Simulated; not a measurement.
**Nb2O5: 9 runs along one coordinate**

System: Nb2O5 (7 atoms in the cell).
Method: DFT PBEsol, scalar-relativistic, plane waves, PAW, PAW set soft_1, no spin polarisation.

The 9 runs differ only in the geometry, by a shift of atoms along one path in a fixed cell. The shift s is measured from run 5: Nb1 moves along the Cartesian direction (−0.03, 0.00, 1.00), and Nb2, O3, O4, O6 and O7 with it in fixed proportion. The structure derives from a Materials Project entry.

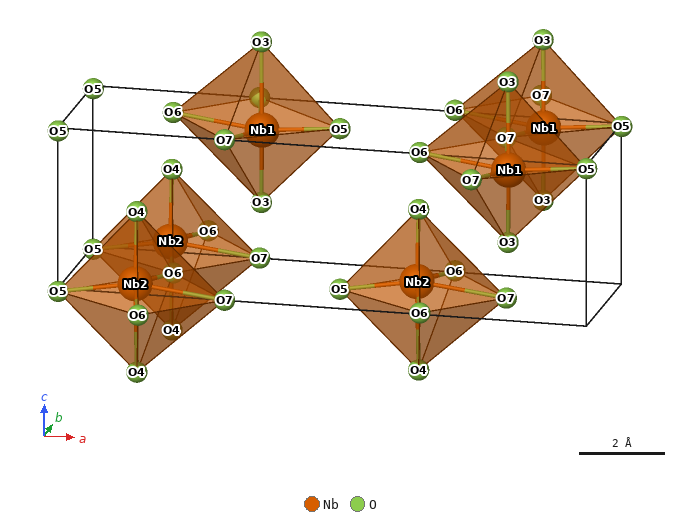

Figure 1. The structure of run 5 (polyhedral view of the cell 2 times as large as that of the calculation, set on its symmetry axes, seen slightly off an axis; polyhedra are completed across the faces of the cell; atoms are numbered from 1 in the order of the input). An atom can appear more than once, as a periodic image.

### Input of run 5
```yaml
crystal:
  lattice:
    - [6.433382535, -1.9103346025, 0.0101269522]
    - [6.433382535, 1.9103346025, 0.0101269522]
    - [-0.0519317653, 0.0, 3.9596456149]
  atoms:
    - { symbol: Nb, position: [0.8531157444, 0.8531157444, 0.9379840738] }
    - { symbol: Nb, position: [0.1463758534, 0.1463758534, 0.0637381506] }
    - { symbol: O, position: [0.851927739, 0.851927739, 0.4868301052] }
    - { symbol: O, position: [0.1496037696, 0.1496037696, 0.5133090794] }
    - { symbol: O, position: [0.0007422877, 0.0007422877, -0.0186046833] }
    - { symbol: O, position: [0.6851663955, 0.6851663955, 0.0080245764] }
    - { symbol: O, position: [0.3155121061, 0.3155121061, 1.0004399464] }
basis:
  ecutwfc: 520.0
kpoints:
  mp_grid: { grid: [8, 8, 8] }
hamiltonian:
  xc: pbesol
  pseudopotentials: { kind: paw, paw: { folder: soft_1 } }
scf:
  occupations: { method: gaussian, width: 0.05 }
output:
  forces: true
  stress: true
  eigenvalues: true
```

Command:
```bash
dft run input.yaml --threads 4 --pin off --max-ram 8192MiB --backend cpu --events-out ev --progress --plain --runs-dir out
```

Run 7 differs from it as follows:
```diff
-    - { symbol: Nb, position: [0.8531157444, 0.8531157444, 0.9379840738] }
-    - { symbol: Nb, position: [0.1463758534, 0.1463758534, 0.0637381506] }
-    - { symbol: O, position: [0.851927739, 0.851927739, 0.4868301052] }
-    - { symbol: O, position: [0.1496037696, 0.1496037696, 0.5133090794] }
+    - { symbol: Nb, position: [0.8529879956, 0.8529879956, 0.9591874181] }
+    - { symbol: Nb, position: [0.1465036022, 0.1465036022, 0.0425348063] }
+    - { symbol: O, position: [0.8505685477, 0.8505685477, 0.5049052621] }
+    - { symbol: O, position: [0.1509629608, 0.1509629608, 0.4952339225] }
-    - { symbol: O, position: [0.6851663955, 0.6851663955, 0.0080245764] }
-    - { symbol: O, position: [0.3155121061, 0.3155121061, 1.0004399464] }
+    - { symbol: O, position: [0.6842424176, 0.6842424176, -0.0077267906] }
+    - { symbol: O, position: [0.3164360839, 0.3164360839, 1.0161913134] }
```

### Results, with one run withheld

| run | shift s of Nb1 (Å) | free energy per atom, from the lowest run given (meV) | pressure (GPa) | gap on the mesh (eV) | force along the path (eV/Å) |
| --- | --- | --- | --- | --- | --- |
| 1 | −0.2100 | 45.72 | −2.02 | 2.13 | 3.291 |
| 2 | −0.1680 | 28.33 | −1.57 | 2.16 | 2.516 |
| 3 | −0.1260 | 15.43 | −1.13 | 2.18 | 1.796 |
| 4 | −0.0420 | 1.64 | −0.38 | 2.19 | 0.544 |
| 5 | 0.0000 | 0.00 | −0.09 | 2.18 | 0.013 |
| 6 | 0.0420 | 1.38 | 0.11 | 2.17 | −0.462 |
| 7 | 0.0840 | ? | ? | ? | ? |
| 8 | 0.1260 | 11.96 | 0.26 | 2.13 | −1.277 |
| 9 | 0.1680 | 20.72 | 0.19 | 2.10 | −1.639 |

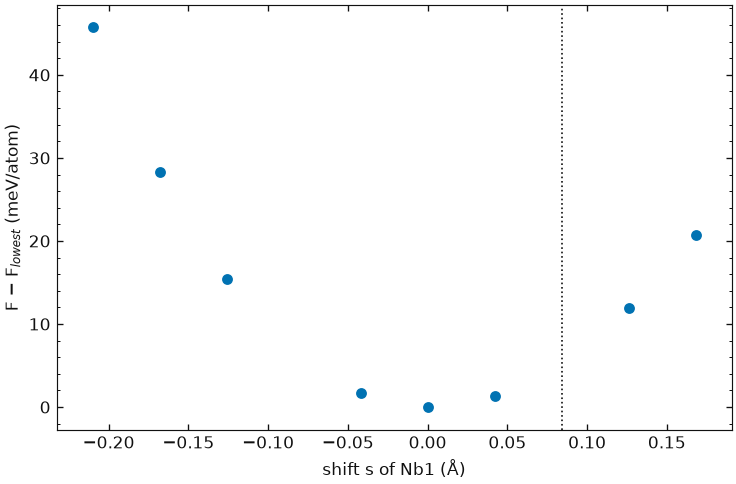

Figure 2. Free energy per atom of the runs given; the dotted line marks run 7.

What should run 7 give?

A cubic polynomial in the coordinate, fitted to the 8 runs given, misses them by at most 0.10 meV per atom. With x = s + 0.0263, it reads F = 0.60785 − 48.793 x + 930.24 x² − 761.54 x³ (meV per atom). At run 7 it gives 5.52 meV per atom, and the run itself gives 5.45. The slope of the fit gives a force −dF/ds of −0.900 eV/Å along the path (summed over the atoms that move), and the printed forces give −0.888 eV/Å. The fit has its minimum at s = 0.0008 Å. The gap on the mesh lies between 2.10 eV (run 9) and 2.19 eV (run 4); run 7 has 2.15 eV. These are gaps of this functional on this mesh, which can miss the band edges; they aren't the measured gap.

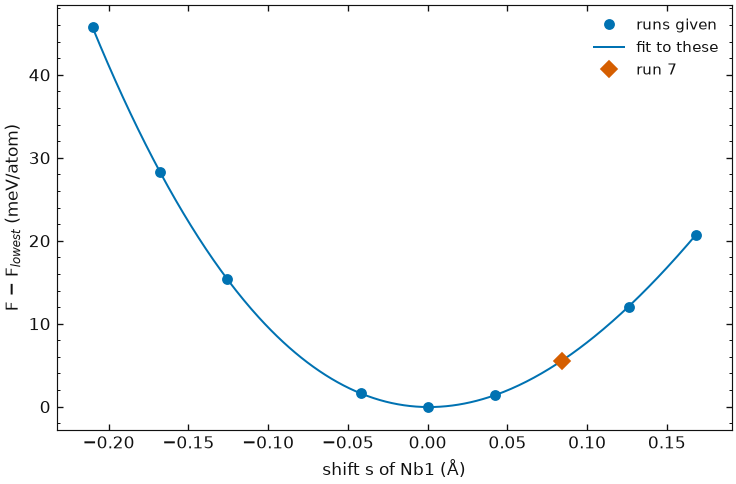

Figure 3. The fit and the withheld run.

### Output, shortened to warnings, some set-up lines, iterations and results (run 7)
```
Warning: [file] the record states the generating functional pbe (its physics header spells it `PBE`), which answers neither for hamiltonian.xc's functional nor for the pbesol family's — results may be inconsistent (PPs are generated against a specific XC)
Warning: [file] the record states the generating functional pbe (its physics header spells it `PBE`), which answers neither for hamiltonian.xc's functional nor for the pbesol family's — results may be inconsistent (PPs are generated against a specific XC)
Basis set: ecut = 520 eV, 2627 PW (Γ), exchange–correlation on 100×100×60 points (8 copies of the dense FFT grid, shifted against one another)
Symmetry: 2 space group operations
k-points: 150 of 512 (time reversal used)
Initial density: superposition of atomic densities (chi_scale 0.1, normalization cell, long waves kept (reshape's long-wave potential 0.03 eV rms))
[...]
SCF iter   1: F=—  HF=-11802.753823 eV  |F-HF|=—  |Δ(HF+E_count)|=         —  Δρ=8.91e-2  dr2=7.83e0  ethr=3.10e-3  ⟨swp⟩=6.0  Hψ=21246  notcnv=0  defer=1
SCF iter   2: F=—  HF=-11801.397920 eV  |F-HF|=—  |Δ(HF+E_count)|=    1.36e0  Δρ=4.76e-2  dr2=1.03e0  ethr=3.10e-3  ⟨swp⟩=3.0  Hψ=10838  notcnv=0  defer=182
SCF iter   3: F=—  HF=-11801.265213 eV  |F-HF|=—  |Δ(HF+E_count)|=   1.33e-1  Δρ=2.18e-2  dr2=3.09e-1  ethr=1.84e-3  ⟨swp⟩=2.0  Hψ=8121  notcnv=0  defer=32
SCF iter   4: F=—  HF=-11801.264642 eV  |F-HF|=—  |Δ(HF+E_count)|=   5.71e-4  Δρ=1.31e-2  dr2=1.42e-1  ethr=5.51e-4  ⟨swp⟩=2.6  Hψ=8912  notcnv=0  defer=227
SCF iter   5: F=—  HF=-11801.246817 eV  |F-HF|=—  |Δ(HF+E_count)|=   1.78e-2  Δρ=2.54e-3  dr2=1.19e-2  ethr=2.53e-4  ⟨swp⟩=2.0  Hψ=7788  notcnv=0  defer=77
SCF iter   6: F=—  HF=-11801.253277 eV  |F-HF|=—  |Δ(HF+E_count)|=   6.46e-3  Δρ=1.32e-3  dr2=2.15e-3  ethr=2.12e-5  ⟨swp⟩=2.1  Hψ=7214  notcnv=0  defer=77
SCF iter   7: F=—  HF=-11801.254620 eV  |F-HF|=—  |Δ(HF+E_count)|=   1.34e-3  Δρ=7.24e-4  dr2=6.01e-4  ethr=3.83e-6  ⟨swp⟩=2.0  Hψ=7663  notcnv=0  defer=77
SCF iter   8: F=—  HF=-11801.254950 eV  |F-HF|=—  |Δ(HF+E_count)|=   3.29e-4  Δρ=2.58e-4  dr2=6.88e-5  ethr=1.07e-6  ⟨swp⟩=2.0  Hψ=7324  notcnv=0  defer=77
SCF iter   9: F=—  HF=-11801.255146 eV  |F-HF|=—  |Δ(HF+E_count)|=   1.96e-4  Δρ=9.16e-5  dr2=1.01e-5  ethr=1.23e-7  ⟨swp⟩=2.0  Hψ=7457  notcnv=0  defer=77
SCF iter  10: F=—  HF=-11801.255176 eV  |F-HF|=—  |Δ(HF+E_count)|=   3.07e-5  Δρ=1.02e-4  dr2=9.26e-6  ethr=1.80e-8  ⟨swp⟩=2.0  Hψ=7675  notcnv=0  defer=77
SCF iter  11: F=—  HF=-11801.255176 eV  |F-HF|=—  |Δ(HF+E_count)|=   1.34e-7  Δρ=1.24e-5  dr2=1.56e-7  ethr=1.65e-8  ⟨swp⟩=2.0  Hψ=7433  notcnv=0  defer=77
SCF iter  12: F=-11801.255177 eV  HF=-11801.255177 eV  |F-HF|=1.81e-8  |Δ(HF+E_count)|=   7.56e-7  Δρ=9.92e-6  dr2=7.97e-8  ethr=1.79e-10  ⟨swp⟩=8.1  Hψ=21049  notcnv=0
SCF 1 converged in 12 iterations: F = -11801.255177 eV  dr2 = 7.97e-8
SCF converged after 12 iterations
Free energy (F): -11801.255177 eV
Harris-Foulkes:  -11801.255177 eV  (|F-HF|=1.81e-8)
Internal energy: -11801.255177 eV  (E = F + TS)
E sigma→0 (E₀):  -11801.255177 eV
Fermi energy:    7.438943 eV
--- Per-component energies (eV) ---
  E_band       = -482.792922
  E_kinetic    = 1583.575533
  E_local      = -4626.800848  (includes V_loc(G=0)·N_el)
  E_nonlocal   = 445.995519
  E_hartree    = 1707.581781
  E_xc         = -681.052138
  E_vxc        = -851.163175  (∫ρ·V_xc dr)
  E_paw        = -6833.907284  (= ΣΔE_a)
  E_vpaw       = -449.565082  (= ΣTr[D̂ρ^β])
  E_aug_tail   = 0.001071  (compensation charges beyond the density's cutoff)
  E_ewald      = -3397.202670
  E_core_change = 0.553859  (= ΣΔE_core)
  E_smearing   = -0.000000  (= −TS)
  E_closure    = -0.000000  (closes the sum)
  Σ components = -11801.255177   (vs F -11801.255177, Δ=0.00e0)
--- Forces (eV/Å), atoms counted from 1 ---
  atom   1  Nb     0.16876462    -0.00000000    -0.39081681
  atom   2  Nb     0.02105043     0.00000000     0.24366725
  atom   3  O     -0.05043870    -0.00000000    -0.10356733
  atom   4  O     -0.07392755     0.00000000     0.08176845
  atom   5  O     -0.08918260     0.00000000     0.35226772
  atom   6  O      0.03405163    -0.00000000    -0.03746006
  atom   7  O     -0.01032816    -0.00000000    -0.14576236
  max |Σ_I F_I| component: 9.69e-5 eV/Å
--- Stress (GPa, compression-positive) ---
        1.988320       0.000000       0.048020
        0.000000       1.085257      -0.000000
        0.048021      -0.000000      -2.375193
  P = ⅓ Tr σ = 0.2328 GPa (2.328 kbar)
```

The program warns: the PAW datasets were made with another functional.

Timing: 9 timed runs behind this (PBEsol single point; inputs of 7 atoms) needed 15 to 17 s of wall time each (median 15 s), on 4 threads of Arm Neoverse V2. The hosts were shared, so the times are rough. The program was a development build.
